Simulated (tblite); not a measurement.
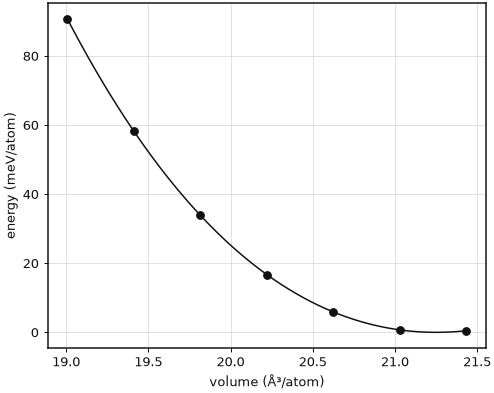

Plotted: energy against volume.

Computed with tblite 0.8.0: tight-binding or semiempirical theory, no spin polarisation; energies at scaled volumes of the given cell, shape and fractions fixed, counted from the fit's minimum, third-order Birch-Murnaghan fit. Level: GFN1-xTB.

For which of these solids was it computed?
A. MgO₂, Pa-3 (No. 205)
B. KP₂Ru₂, I4/mmm (No. 139)
C. Te₂Mo, P6_3/mmc (No. 194)

B, KP₂Ru₂: energy from 0.46 meV/atom to 90.71 meV/atom, V0 21.25 Å³/atom, B0 96.2 GPa. The others give: MgO₂, energy from 0.00 meV/atom to 16.08 meV/atom, V0 9.389 Å³/atom, B0 134 GPa; Te₂Mo, energy from 0.03 meV/atom to 59.56 meV/atom, V0 24.03 Å³/atom, B0 97.8 GPa.

For KP₂Ru₂, limits of the calculation: gamma point supercell; shape and atomic fractions are frozen while scaling, which makes layered, chain and framework solids too stiff.

For MgO₂, limits of the calculation: gamma point supercell; shape and atomic fractions are frozen while scaling, which makes layered, chain and framework solids too stiff.

For Te₂Mo, limits of the calculation: gamma point supercell; shape and atomic fractions are frozen while scaling, which makes layered, chain and framework solids too stiff.

Time and hardware: 17 timed runs behind this needed 7.9 to 70 s of wall time each (median 9.5 s), on one thread of various AMD EPYC and Arm Neoverse processors. The hosts were shared with other jobs, which can slow a run.
